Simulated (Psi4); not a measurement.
**CH3Cl (chloromethane), step by step**

Aim: a structure relaxation (HF-3c/MINIX), then the harmonic vibrations, then the energy (MP2/cc-pVTZ) of CH3Cl (chloromethane). 

Program for the calculation: Psi4 1.11.

**Measured values to compare with.**

NIST CCCBDB quotes, for the gas: dipole moment 1.87 D.

The session ends by setting its results against them.

## Step 1: The system as given

CH3Cl has 5 atoms, charge 0, and is taken as a singlet. SMILES: `CCl`. The start is not the relaxed shape. The run starts from this shape.

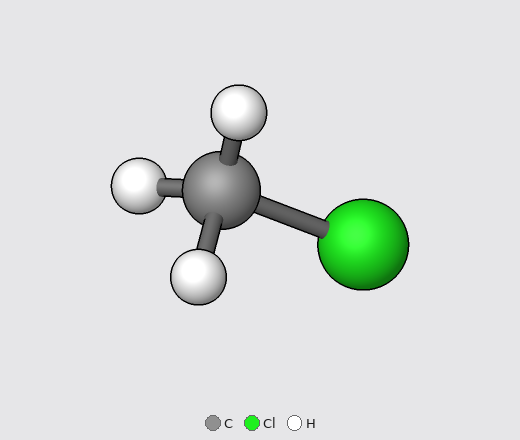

Viewed from a chosen angle; carbon grey, chlorine green, hydrogen white.

## Step 2: A geometry optimisation at HF-3c/MINIX (density fitting) (run 1)

File ch3cl.dat:

```
memory 1600 MB

molecule system {
  C     -0.063122     0.015035     0.153458
  Cl     1.409684    -0.370597    -0.704797
  H     -0.294309    -0.741646     0.819703
  H     -0.914155    -0.136664    -0.750940
  H     -0.235299     0.981716     0.488006
  units angstrom
  symmetry c1
}

set geom_maxiter 60

result = optimize("hf-3c")
print_variables()
```

Launch:

```bash
psi4 ch3cl.dat ch3cl.out -n 1
```

ch3cl.out:

```text
Psi4 1.11 release

gradient() will perform analytic gradient computation.

   => Loading Basis Set <=

    Name: MINIX
    Role: ORBITAL
    Keyword: BASIS

   => HF3C: Empirical Dispersion <=

        s6 =       1.000000
        s8 =       0.877700
        a1 =       0.417100
        a2 =       2.914900

         ---------------------------------------------------------
                                   SCF
                              RHF Reference
                        1 Threads,   1525 MiB Core
         ---------------------------------------------------------

  ==> Geometry <==

    Molecular point group: c1
    Full point group: C1

    Geometry (in Angstrom), charge = 0, multiplicity = 1:

[... 104 lines left out ...]
   @DF-RHF iter  10:  -496.62821093658977   -8.52651e-13   2.39865e-09 DIIS
[... 273 lines left out ...]
   @DF-RHF iter   4:  -496.65510000470135   -6.43297e-06   3.07701e-05 DIIS
[... 203 lines left out ...]
                           Total Energy        Delta E     RMS |[F,P]|
[... 128 lines left out ...]
	                                 ==> Convergence Check <==
[... 107 lines left out ...]
    Total Energy =                       -496.6604488767954990
[... 201 lines left out ...]
  @DF-RHF Final Energy:  -496.66055111953040
[... 196 lines left out ...]
   @DF-RHF iter   7:  -496.66056911528619   -1.98952e-12   8.88785e-09 DIIS
[... 204 lines left out ...]
   @DF-RHF iter   4:  -496.66057287647220   -3.90270e-09   5.06699e-07 DIIS
[... 191 lines left out ...]
  "SCF TOTAL ENERGY"                  =>    -496.660572876777
[... 2 lines left out ...]
  Array Variable Map:
  ----------------------------------------------------------------------------
  "-D GRADIENT"                       =>      -0.005767675170 ... 0.000421523915 5 by 3
  "CURRENT DIPOLE"                    =>      -0.756947306143 ... 0.353777598786 1 by 3
  "CURRENT GRADIENT"                  =>       0.000019278855 ... 0.000044917193 5 by 3
  "DISPERSION CORRECTION GRADIENT"    =>      -0.000257453891 ... 0.000450343337 5 by 3
  "HF TOTAL GRADIENT"                 =>       0.000019278855 ... 0.000044917193 5 by 3
  "HF3C DISPERSION CORRECTION GRADIENT" =>      -0.000257453891 ... 0.000450343337 5 by 3
  "SCF DIPOLE"                        =>      -0.756947306143 ... 0.353777598786 1 by 3
  "SCF TOTAL ENERGIES"                =>    -496.660045333389 ... -496.660572876777 1 by 8
  "SCF TOTAL GRADIENT"                =>       0.000019278855 ... 0.000044917193 5 by 3

    Psi4 run time: 0:00:06.31

[set-up sections that repeat, and orbital energies of the middle runs, are left out above]
```

The script printed:

```text
Optimizer: Optimization complete!
```

It took 7.8 s on 1 thread of Intel Xeon Platinum 8259CL at 2.50GHz (Skylake/Cascade Lake), shared host; peak memory 0.22 GiB.

Step by step:

| step | energy from the first frame kept (eV) | largest force (eV/Å) |
| --- | --- | --- |
| 0 | 0.0000 | 8.8426 |
| 1 | -0.7317 | 1.1849 |
| 2 | -0.8539 | 1.1596 |
| 3 | -0.8772 | 0.4718 |
| 4 | -0.8800 | 0.2241 |
| 5 | -0.8805 | 0.0966 |
| 6 | -0.8806 | 0.0100 |

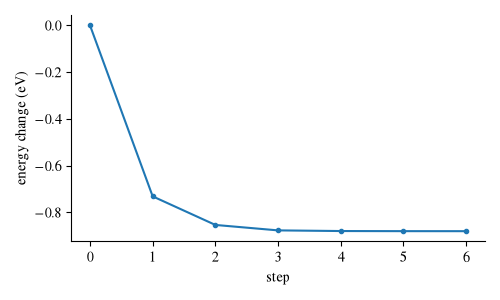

Energy along the run.

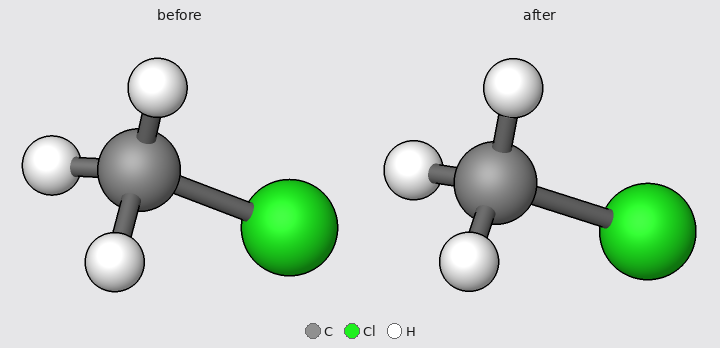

Before and after, at one scale.

After the run. Bond lengths: C1–Cl2 1.816 Å, C1–H3 1.093 Å, C1–H4 1.092 Å, C1–H5 1.092 Å. Angles: Cl2–C1–H3 109.2°, Cl2–C1–H4 109.2°, Cl2–C1–H5 109.2°, H3–C1–H4 109.7°, H3–C1–H5 109.8°, H4–C1–H5 109.8°.

## Step 3: Vibrational wavenumbers at HF-3c/MINIX (density fitting) (run 2)

File ch3cl.in:

```
memory 1600 mb

molecule molecule1 {
  0 1
  C     -0.173383    -0.045974     0.076340
  Cl     1.448658    -0.347833    -0.681855
  H     -0.338857    -0.775680     0.872434
  H     -0.950293    -0.148731    -0.684818
  H     -0.194063     0.964401     0.491357
  symmetry c1
}

set {
  reference                  rks
  t                          298.15
  rotational_symmetry_number 3
}

e, wfn = frequencies('hf-3c', return_wfn=True)
```

Launch:

```bash
psi4 -i ch3cl.in -o ch3cl.out -n 1
```

ch3cl.out:

```text
Psi4 1.11 release

gradient() will perform analytic gradient computation.

   => Loading Basis Set <=

    Name: MINIX
    Role: ORBITAL
    Keyword: BASIS

   => HF3C: Empirical Dispersion <=

        s6 =       1.000000
        s8 =       0.877700
        a1 =       0.417100
        a2 =       2.914900

         ---------------------------------------------------------
                                   SCF
                              RKS Reference
                        1 Threads,   1525 MiB Core
         ---------------------------------------------------------

  ==> Geometry <==

    Molecular point group: c1
    Full point group: C1

    Geometry (in Angstrom), charge = 0, multiplicity = 1:

[... 95 lines left out ...]
   @DF-RKS iter   1:  -496.62487583943306   -1.09607e+00   9.83098e-03 ADIIS/DIIS
[... 5 lines left out ...]
   @DF-RKS iter   7:  -496.66057287668076   -6.78028e-10   8.03811e-08 DIIS
[... 33 lines left out ...]
    One-Electron Energy =                -786.1050716499319151
[... 209 lines left out ...]
                           Total Energy        Delta E     RMS |[F,P]|
[... 6 lines left out ...]
   @DF-RKS iter   5:  -496.66057282207169   -3.83271e-06   1.06690e-05 DIIS
[... 30 lines left out ...]
  @DF-RKS Final Energy:  -496.66057287668326
[... 22 lines left out ...]
 Dipole Y            :         -0.6962965            0.8368531            0.1405567
[... 211 lines left out ...]
    Translational S                         37.651 [cal/(mol K)]      157.533 [J/(mol K)]       0.06000132 [mEh/K] (mol. weight = 49.9923 [u], P = 101325.00 [Pa])
[... 49 lines left out ...]
  Gibbs free energy, G = H - T * S
    Electronic contrib to G beyond E_e       0.000 [kcal/mol]        0.000 [kJ/mol]       0.00000000 [Eh]
    Translational contrib to G              -9.745 [kcal/mol]      -40.771 [kJ/mol]      -0.01552893 [Eh]
    Rotational contrib to G                 -4.441 [kcal/mol]      -18.580 [kJ/mol]      -0.00707668 [Eh]
    Vibrational contrib to G                27.051 [kcal/mol]      113.180 [kJ/mol]       0.04310784 [Eh]
  Correction G                              12.865 [kcal/mol]       53.829 [kJ/mol]       0.02050223 [Eh]
  Total G, Gibbs energy at  298.15 [K]                                                 -496.64007065 [Eh]
  *** Absolute Gibbs energy, not a free energy of formation ***

    Psi4 run time: 0:00:04.95
```

Run time: 6.6 s. Hardware: 1 thread of Intel Xeon Platinum 8259CL at 2.50GHz (Skylake/Cascade Lake), shared host; peak memory 0.23 GiB.

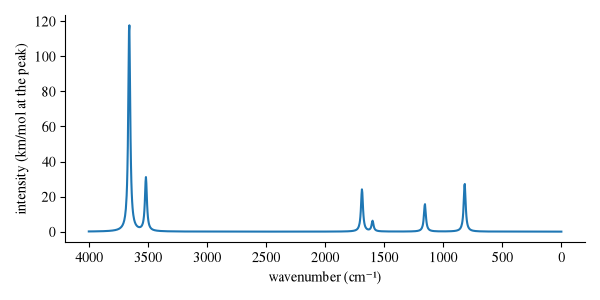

Harmonic infrared spectrum, unscaled, lines broadened by 10 cm⁻¹.

## Step 4: A single-point energy at MP2/cc-pVTZ (density fitting, density fitting for correlation) (run 3)

File ch3cl.sdf:

```

     RDKit          3D

  5  4  0  0  0  0  0  0  0  0999 V2000
   -0.1734   -0.0460    0.0763 C   0  0  0  0  0  0  0  0  0  0  0  0
    1.4487   -0.3478   -0.6819 Cl  0  0  0  0  0  0  0  0  0  0  0  0
   -0.3389   -0.7757    0.8724 H   0  0  0  0  0  0  0  0  0  0  0  0
   -0.9503   -0.1487   -0.6848 H   0  0  0  0  0  0  0  0  0  0  0  0
   -0.1941    0.9644    0.4914 H   0  0  0  0  0  0  0  0  0  0  0  0
  2  1  1  0
  3  1  1  0
  4  1  1  0
  5  1  1  0
M  END
$$$$
```

File ch3cl.py:

```python
import psi4
from rdkit import Chem

psi4.set_memory('1600 MB')
psi4.set_num_threads(1)
psi4.core.set_output_file('psi4.out', False)

rd = Chem.SDMolSupplier('ch3cl.sdf', removeHs=False, sanitize=False)[0]
xyz = rd.GetConformer().GetPositions()
atoms = '\n'.join(f'{a.GetSymbol()} {x:.4f} {y:.4f} {z:.4f}' for a, (x, y, z) in zip(rd.GetAtoms(), xyz))
mol = psi4.geometry('0 1\n' + atoms + '')

psi4.set_options({
    'basis': 'cc-pVTZ',
    'freeze_core': True,
})

e_tot = psi4.energy("mp2", molecule=mol)
print('E =', round(e_tot, 9))
for k, v in sorted(psi4.core.scalar_variables().items()):
    print(f'{k:45s} {v:18.10f}')
```

Launch:

```bash
python ch3cl.py
```

psi4.out:

```text
SCF Algorithm Type (re)set to DF.

   => Loading Basis Set <=

    Name: CC-PVTZ
    Role: ORBITAL
    Keyword: BASIS

         ---------------------------------------------------------
                                   SCF
                              RHF Reference
                        1 Threads,   1525 MiB Core
         ---------------------------------------------------------

  ==> Geometry <==

    Molecular point group: c1
    Full point group: C1

    Geometry (in Angstrom), charge = 0, multiplicity = 1:

[... 92 lines left out ...]
                           Total Energy        Delta E     RMS |[F,P]|
[... 3 lines left out ...]
   @DF-RHF iter   2:  -499.14373868232275   -2.68340e-02   6.10577e-04 DIIS/ADIIS
[... 2 lines left out ...]
   @DF-RHF iter   5:  -499.14674318021838   -3.14654e-05   9.06371e-06 DIIS
[... 2 lines left out ...]
   @DF-RHF iter   8:  -499.14674417832509   -3.75371e-09   1.51945e-07 DIIS
[... 2 lines left out ...]
  Energy and wave function converged.
[... 32 lines left out ...]
    Nuclear Repulsion Energy =             50.5432271312803891
[... 2 lines left out ...]
    Total Energy =                       -499.1467441788099677
[... 16 lines left out ...]
 Dipole Z            :         -1.7405315            2.1048826            0.3643512
[... 40 lines left out ...]
	-----------------------------------------------------------
	 ==================> DF-MP2 Energies <====================
	-----------------------------------------------------------
	 Reference Energy          =    -499.1467441788099677 [Eh]
	 Singles Energy            =      -0.0000000000000000 [Eh]
	 Same-Spin Energy          =      -0.0839459688172110 [Eh]
	 Opposite-Spin Energy      =      -0.2885500742204870 [Eh]
	 Correlation Energy        =      -0.3724960430376980 [Eh]
	 Total Energy              =    -499.5192402218476673 [Eh]
	-----------------------------------------------------------
	 ================> DF-SCS-MP2 Energies <==================
	-----------------------------------------------------------
	 SCS Same-Spin Scale       =       0.3333333333333333 [-]
	 SCS Opposite-Spin Scale   =       1.2000000000000000 [-]
	 SCS Same-Spin Energy      =      -0.0279819896057370 [Eh]
	 SCS Opposite-Spin Energy  =      -0.3462600890645844 [Eh]
	 SCS Correlation Energy    =      -0.3742420786703214 [Eh]
	 SCS Total Energy          =    -499.5209862574802742 [Eh]
	-----------------------------------------------------------

	total time  =          0 seconds =       0.00 minutes
```

On the terminal:

```text
E = -499.519240222
CURRENT CORRELATION ENERGY                         -0.3724960430
CURRENT ENERGY                                   -499.5192402218
CURRENT REFERENCE ENERGY                         -499.1467441788
CUSTOM SCS-MP2 CORRELATION ENERGY                  -0.3742420787
CUSTOM SCS-MP2 TOTAL ENERGY                      -499.5209862575
DD SOLVATION ENERGY                                 0.0000000000
HF KINETIC ENERGY                                 499.0082936726
HF POTENTIAL ENERGY                              -998.1550378514
HF TOTAL ENERGY                                  -499.1467441788
HF VIRIAL RATIO                                     2.0002774513
MP2 CORRELATION ENERGY                             -0.3724960430
MP2 DOUBLES ENERGY                                 -0.3724960430
MP2 OPPOSITE-SPIN CORRELATION ENERGY               -0.2885500742
MP2 SAME-SPIN CORRELATION ENERGY                   -0.0839459688
MP2 SINGLES ENERGY                                 -0.0000000000
MP2 TOTAL ENERGY                                 -499.5192402218
NUCLEAR REPULSION ENERGY                           50.5432271313
ONE-ELECTRON ENERGY                              -788.6202190620
PCM POLARIZATION ENERGY                             0.0000000000
PE ENERGY                                           0.0000000000
SCF ITERATION ENERGY                             -499.1467441788
SCF ITERATIONS                                     10.0000000000
SCF TOTAL ENERGY                                 -499.1467441788
SCS-MP2 CORRELATION ENERGY                         -0.3742420787
SCS-MP2 TOTAL ENERGY                             -499.5209862575
TWO-ELECTRON ENERGY                               238.9302477520
```

It took 3.9 s on 1 thread of Intel Xeon Platinum 8259CL at 2.50GHz (Skylake/Cascade Lake), shared host; peak memory 0.34 GiB.

## Step 5: Outcome

| quantity | value |
| --- | --- |
| run 1, HF-3c/MINIX: total energy at the end | -496.66057 Eh |
| run 1, HF-3c/MINIX: dipole moment | 2.15 D |
| run 1, HF-3c/MINIX: HOMO energy | -11.63 eV |
| run 1, HF-3c/MINIX: LUMO energy | 7.28 eV |
| run 1, HF-3c/MINIX: HOMO–LUMO gap | 18.91 eV |
| run 2, HF-3c/MINIX: lowest harmonic wavenumber | 818 cm⁻¹ |
| run 2, HF-3c/MINIX: highest harmonic wavenumber | 3658 cm⁻¹ |
| run 2, HF-3c/MINIX: zero-point energy | 113.2 kJ/mol |
| run 2, HF-3c/MINIX: ideal-gas entropy at 298.15 K (symmetry number 3 as used) | 55.8 cal/(mol K) |
| run 3, MP2/cc-pVTZ: total energy | -499.51924 Eh |
| run 3, MP2/cc-pVTZ: HOMO energy (Hartree–Fock orbitals) | -11.85 eV |
| run 3, MP2/cc-pVTZ: LUMO energy (Hartree–Fock orbitals) | 3.51 eV |
| run 3, MP2/cc-pVTZ: HOMO–LUMO gap (Hartree–Fock orbitals) | 15.36 eV |
| run 3, MP2/cc-pVTZ: correlation energy (6 core orbitals frozen) | -372.5 mEh |

In words: The optimisation (run 1, HF-3c/MINIX) took 7 steps and changed the energy by -0.881 eV. All 9 modes are real, so the shape is a minimum at this level. At HF-3c/MINIX: Experiment gives 1.87 D for the dipole moment (NIST CCCBDB), so the computed value is 0.28 D (15 %) too high.
